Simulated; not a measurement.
# TiB₂: zone-centre modes as displacements

TiB₂ (space group P6/mmm, No. 191); a = 3.017 Å and c = 3.184 Å. The arrows show how the atoms move in two of the vibrations at the zone centre; half a period later all arrows turn round. Modes computed with PBEsol by linear response (a plane-wave cutoff of 420 eV and 15 × 15 × 16 k-points), at the computed lattice constants.

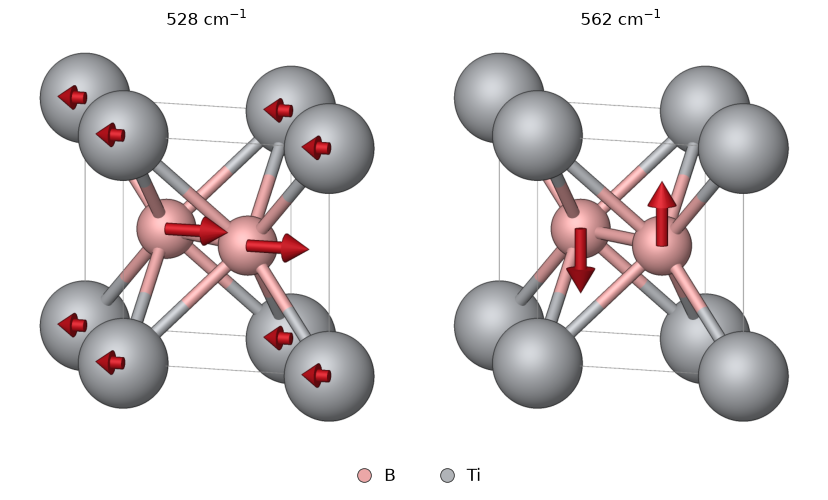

The mode at 528 cm⁻¹ is twofold, so the motion can also point elsewhere; in it B has 69 % of the kinetic energy. The mode at 562 cm⁻¹: the Ti atom stays at rest and the B atoms move.

Measured cost: 75 s on 4 threads of Intel Xeon at 2.50GHz (Skylake/Cascade Lake), shared host (DFPT phonons, PBEsol, TiB2, 3 atoms, k-mesh 15×15×16, cutoff 420 eV).
